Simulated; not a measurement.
**Run report: AlSbPH5O2, single-point calculation**

AlSbPH5O2, SMILES [OH][SbH][Al]([OH])[PH2], computed with RKS BHLYP-d3bj/def2-mTZVPP.

The geometry comes from this level: PBE0-D4/def2-TZVP. Figures and captions count atoms from 1; the log counts them from 0 in places.

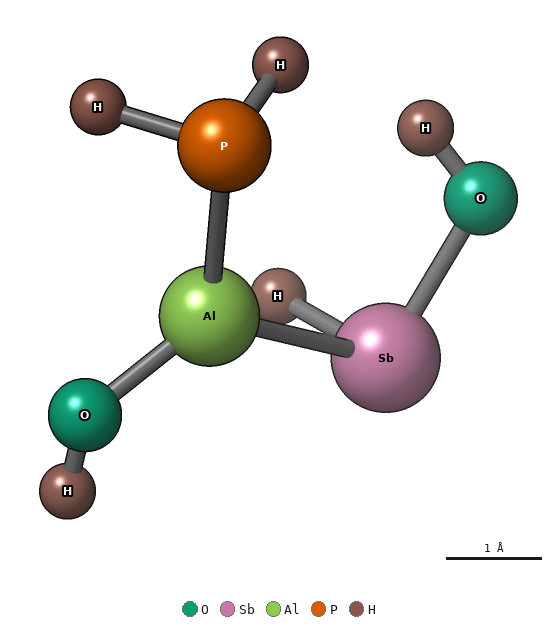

Fig. 1: The input geometry (ball-and-stick view, seen at a tilt). Sticks mark near contacts. Bond lengths as drawn: Al–O 1.70 Å, Al–P 2.33 Å, Al–Sb 2.68 Å, H–O 0.96 Å, H–P 1.42 Å, H–Sb 1.73 Å and O–Sb 1.98 Å.

**Input file**
```yaml
crystal:
  periodic: [false, false, false]
  atoms:
    - {symbol: O, position_ang: [-2.212373, 0.998510, 1.130695]}
    - {symbol: Sb, position_ang: [-1.807459, -0.940627, 1.022308]}
    - {symbol: Al, position_ang: [0.298577, -0.651013, -0.615732]}
    - {symbol: O, position_ang: [1.257830, -1.951343, -1.134235]}
    - {symbol: P, position_ang: [0.857853, 1.413718, -1.536955]}
    - {symbol: H, position_ang: [-1.417984, 1.537138, 1.166824]}
    - {symbol: H, position_ang: [-0.671278, -1.001493, 2.320778]}
    - {symbol: H, position_ang: [1.136047, -2.864826, -0.883062]}
    - {symbol: H, position_ang: [0.440737, 2.128734, -0.379971]}
    - {symbol: H, position_ang: [2.201151, 1.280102, -1.087552]}
basis:
  gaussian: {orbitals: def2-mTZVPP, final_grid: {core_spheres: 20, valence_spheres: 16, degree: 47}}
hamiltonian: {xc: {name: BHLYP}, dispersion: d3bj}
output: {forces: true}
```

Launch command:
```bash
dft run in.yaml --threads 4 --pin off --events-out ev --progress --plain --max-ram 10444MiB
```

**What the program printed**
```
Functional definition: BHLYP
  name "BHLYP"
  cite "Becke, J. Chem. Phys. 98, 1372 (1993) doi:10.1063/1.464304"
  cite "Becke, Phys. Rev. A 38, 3098 (1988) doi:10.1103/PhysRevA.38.3098"
  cite "Lee, Yang & Parr, Phys. Rev. B 37, 785 (1988) doi:10.1103/PhysRevB.37.785"
  parameter a = 0.5
  exchange = (1 - a)*b88_x + a*exact_x
  correlation = lyp_c
1534 factors; integrals over basis functions are off by at most 1.4e-3 eV
mean field evaluation 1: about -26590.7171 eV, gradient 7.0e1 eV
mean field evaluation 2: about -26579.9029 eV, gradient 1.0e2 eV
mean field evaluation 4: about -26598.9709 eV, gradient 3.4e0 eV
mean field evaluation 8: about -26599.0278 eV, gradient 2.1e-1 eV
mean field evaluation 16: about -26599.0279 eV, gradient 1.0e-4 eV
mean field -26599.02791270 eV, -977.4962463231 hartree, gradient 3.8e-5 eV, S^2 0.000000; 0 other end points of the search recorded, 0 dependent functions left out
the calculation of the forces begins
reference -26599.02810722 eV, -977.4962534716 hartree; 36, 36 occupied and 122, 122 virtual orbitals, 1534 factors
Total energy: -26599.45996723 eV, -977.5121240343 hartree
Atom 0 at    -2.212373     0.998510     1.130695 Å, force     0.458147     0.405017     0.029693 eV/Å
Atom 1 at    -1.807459    -0.940627     1.022308 Å, force     0.193738    -0.264603     0.071917 eV/Å
Atom 2 at     0.298577    -0.651013    -0.615732 Å, force    -0.019221    -0.032589    -0.121397 eV/Å
Atom 3 at     1.257830    -1.951343    -1.134235 Å, force    -0.143604    -0.319112     0.181617 eV/Å
Atom 4 at     0.857853     1.413718    -1.536955 Å, force     0.161395     0.016722     0.388356 eV/Å
Atom 5 at    -1.417984     1.537138     1.166824 Å, force    -0.444175    -0.159855    -0.007981 eV/Å
Atom 6 at    -0.671278    -1.001493     2.320778 Å, force    -0.144928     0.019792    -0.088038 eV/Å
Atom 7 at     1.136047    -2.864826    -0.883062 Å, force     0.081163     0.358416    -0.123065 eV/Å
Atom 8 at     0.440737     2.128734    -0.379971 Å, force     0.039478    -0.070110    -0.208988 eV/Å
Atom 9 at     2.201151     1.280102    -1.087552 Å, force    -0.181993     0.046322    -0.122114 eV/Å
Dipole moment:     0.239933    -0.425045     0.159745 e Å
```

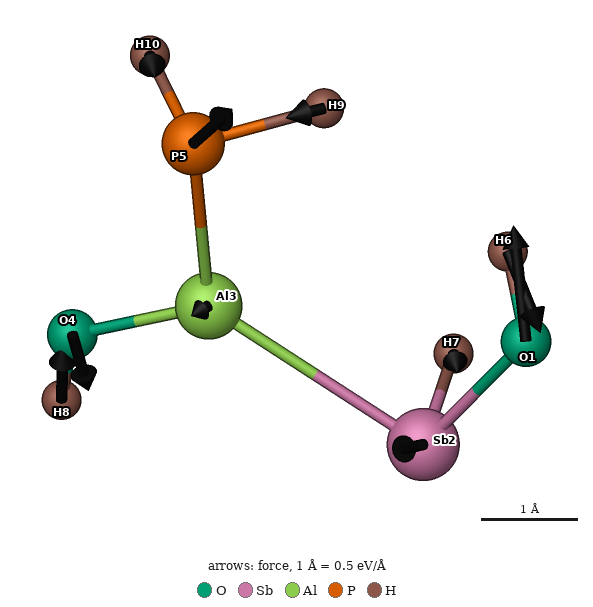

Fig. 2: Forces on the atoms as black arrows (ball-and-stick view, seen at a tilt; atoms are numbered from 1 in the order of the input). The largest act on O1 (0.61 eV/Å); H6 (0.47 eV/Å); P5 (0.42 eV/Å); O4 (0.39 eV/Å), among others. The geometry is not a stationary point of this energy.

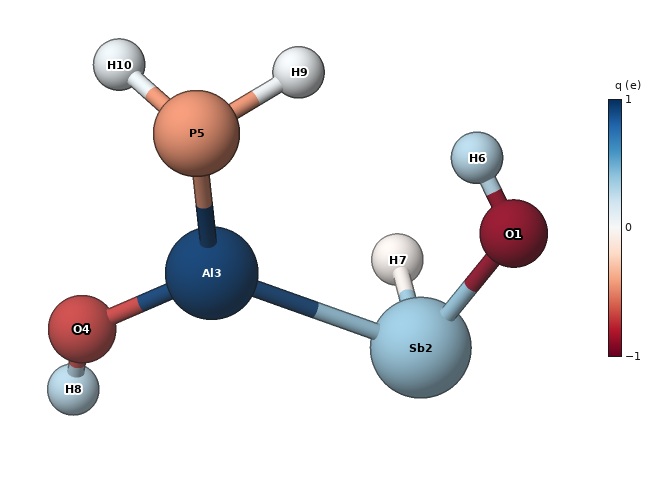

Fig. 3: Mulliken charges, as the colour of each atom (ball-and-stick view, seen at a tilt; atoms are numbered from 1 in the order of the input; Mulliken charges depend strongly on the basis). By element: O −0.88 to −0.69, Sb +0.39, Al +0.96, P −0.43 and H −0.05 to +0.30 e.

**Key numbers**

- outcome: converged
- total energy: −26599.4600 eV
- mean-field energy: −26599.0281 eV
- dispersion energy: −0.4319 eV
- SCF solution under orbital rotations: stable
- largest force (length of the vector): 0.612 eV/Å
- dipole moment: 2.47 D
- hardware: 4 threads of Arm Neoverse V1, 23 GiB of memory available, shared host
- wall time: 4.9 s (CPU time 18 s)
- peak memory: 0.45 GiB
